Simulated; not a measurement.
# SnO2 (I4_1/amd): scan of the energy under strain in Python

What does a strain cost in SnO2 (I4_1/amd)? The task is a scan of the energy under strain, for SnO2 (I4_1/amd).

Computed with an electronic-structure code, driven from Python. Level of theory: DFT PBEsol, plane waves, PAW.

**1. The system**

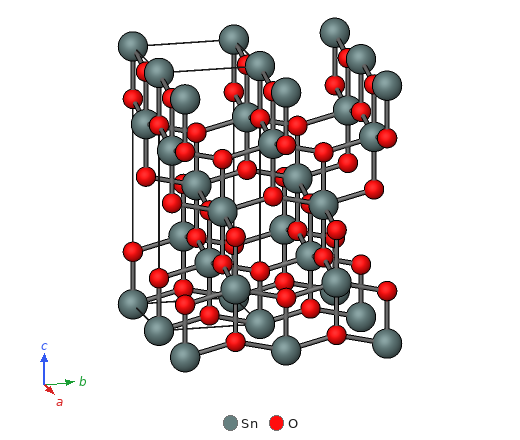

The structure that the script starts from, seen slightly off an axis (tin teal, oxygen red). 2×2×1 cells are drawn. The cell is the conventional one. Atoms on cell faces are repeated.

The script holds or builds the structure itself.

**2. Script**

Input file sno2_strain.py:

```python
"""Energy of SnO2 under biaxial strain, ions carried with the cell."""

import warnings

import dft as az
import matplotlib.pyplot as plt
import numpy as np

XC = "pbesol"
OCCUPATIONS = "fermi_dirac"
WIDTH_EV = 0.02
CUTOFF = 520
MESH = (8, 8, 8)

vectors0 = np.array([
    [-2.000069, 2.000069, 5.123679],
    [2.000069, -2.000069, 5.123679],
    [2.000069, 2.000069, -5.123679],
])
sites = [
    ("Sn", (0.75, 0.25, 0.5)),
    ("Sn", (0.0, 0.0, 0.0)),
    ("O", (0.796523, 0.796523, 0.0)),
    ("O", (0.953477, 0.453477, 0.5)),
    ("O", (0.203477, 0.203477, 0.0)),
    ("O", (0.546523, 0.046523, 0.5)),
]


def crystal_on(cell):
    crystal = az.Crystal(lattice=az.Lattice.of(cell))
    for symbol, position in sites:
        crystal = crystal.atom(symbol, position)
    return crystal


def main() -> None:
    warnings.simplefilter("ignore", az.DeckWarning)

    # clamped ions: the fractional positions stay as typed
    values = np.linspace(-0.01, 0.01, 5)
    energies = []
    for d in values:
        strain = np.diag([d, d, 0])
        cell = vectors0 @ (np.eye(3) + strain)
        job = (
            crystal_on(cell).calculation()
            .functional(XC)
            .occupations(OCCUPATIONS, width=WIDTH_EV)
            .basis(CUTOFF)
            .kpoints(*MESH)
        )
        report = job.run(threads=1).report
        energies.append(report["free_energy_ev"] / len(sites))
        print(f"d = {d:+.4f}  F = {energies[-1]:.5f} eV/atom")
    energies = np.array(energies)

    for value, e in zip(values, energies):
        print(f"strain {value:7.3f}   E - Emin = {1000 * (e - energies.min()):9.3f} meV/atom")
    plt.figure(figsize=(4.5, 3))
    plt.plot(values, 1000 * (energies - energies.min()), "o-")
    plt.xlabel("strain")
    plt.ylabel("meV/atom")
    plt.tight_layout()
    plt.savefig("strain.png", dpi=100)
    curvature = 2 * np.polyfit(values, energies, 3)[1]
    volume = abs(np.linalg.det(vectors0)) / len(sites)
    print(f"d2E/dd2 over the volume: {curvature / volume * 160.21766:.1f} GPa")


if __name__ == "__main__":
    main()
```

**3. The calls as engine input**

The package turns the script's settings into the engine's input (first run):

```yaml
crystal:
  lattice:
    - [-1.9800683099999998, 1.9800683099999998, 5.123679]
    - [1.9800683099999998, -1.9800683099999998, 5.123679]
    - [1.9800683099999998, 1.9800683099999998, -5.123679]
  atoms:
    - { symbol: Sn, position: [0.75, 0.25, 0.5] }
    - { symbol: Sn, position: [0.0, 0.0, 0.0] }
    - { symbol: O, position: [0.796523, 0.796523, 0.0] }
    - { symbol: O, position: [0.953477, 0.453477, 0.5] }
    - { symbol: O, position: [0.203477, 0.203477, 0.0] }
    - { symbol: O, position: [0.546523, 0.046523, 0.5] }
basis:
  ecutwfc: 520.0
kpoints:
  mp_grid:
    grid: [8, 8, 8]
hamiltonian:
  xc: pbesol
scf:
  occupations:
    method: fermi_dirac
    width: 0.02
```

**4. Launch**

On the command line:

```bash
python sno2_strain.py
```

Output:

```text
d = -0.0100  F = -2357.10444 eV/atom
d = -0.0050  F = -2357.10787 eV/atom
d = +0.0000  F = -2357.10958 eV/atom
d = +0.0050  F = -2357.10969 eV/atom
d = +0.0100  F = -2357.10826 eV/atom
strain  -0.010   E - Emin =     5.246 meV/atom
strain  -0.005   E - Emin =     1.819 meV/atom
strain   0.000   E - Emin =     0.102 meV/atom
strain   0.005   E - Emin =     0.000 meV/atom
strain   0.010   E - Emin =     1.423 meV/atom
d2E/dd2 over the volume: 758.3 GPa
```

It took 36 s on 1 thread of Arm Neoverse V2, shared host; peak memory 0.53 GiB.

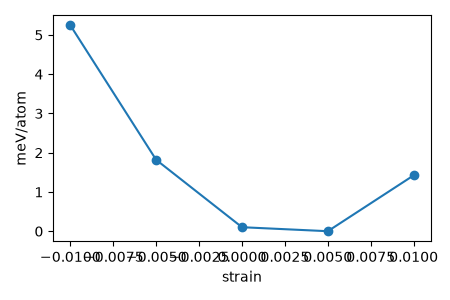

strain.png, as the script drew it.

**5. What changed from run to run**

The engine's inputs for some of the other runs:

Run 2, against run 1:

```diff
@@ -3,3 +3,3 @@
-    - [-1.9800683099999998, 1.9800683099999998, 5.123679]
-    - [1.9800683099999998, -1.9800683099999998, 5.123679]
-    - [1.9800683099999998, 1.9800683099999998, -5.123679]
+    - [-1.990068655, 1.990068655, 5.123679]
+    - [1.990068655, -1.990068655, 5.123679]
+    - [1.990068655, 1.990068655, -5.123679]
```

Run 3, against run 1:

```diff
@@ -3,3 +3,3 @@
-    - [-1.9800683099999998, 1.9800683099999998, 5.123679]
-    - [1.9800683099999998, -1.9800683099999998, 5.123679]
-    - [1.9800683099999998, 1.9800683099999998, -5.123679]
+    - [-2.000069, 2.000069, 5.123679]
+    - [2.000069, -2.000069, 5.123679]
+    - [2.000069, 2.000069, -5.123679]
```

Run 4, against run 1:

```diff
@@ -3,3 +3,3 @@
-    - [-1.9800683099999998, 1.9800683099999998, 5.123679]
-    - [1.9800683099999998, -1.9800683099999998, 5.123679]
-    - [1.9800683099999998, 1.9800683099999998, -5.123679]
+    - [-2.010069345, 2.010069345, 5.123679]
+    - [2.010069345, -2.010069345, 5.123679]
+    - [2.010069345, 2.010069345, -5.123679]
```

**6. Run by run**

One row for each of the 5 runs:

```
run  strain  energy from run 4 (meV/atom)  SCF cycles  CPU time (s)
  1  -0.010                          5.25           7           6.8
  2  -0.005                          1.82           7             7
  3   0.000                          0.10           6           6.8
  4   0.005                          0.00           6           6.9
  5   0.010                          1.42           6             7
```

**7. What came out**

```
                  quantity          value
curvature under the strain      758.3 GPa
             runs compared              5
           range of energy  5.25 meV/atom
      lowest point, strain          0.005
```

Against the unstrained cell the energy per atom changes by +5.14 meV at one end of the scan and +1.32 meV at the other, and its second derivative over the volume is 758.3 GPa. Reading the output:
- The curvature belongs to this strain pattern and to the cell's stress; it equals a single elastic constant only for simple patterns.
- The structure comes from a database of computed cells and needn't be a stable or known phase.
- The ions keep their fractional positions (clamped ions).
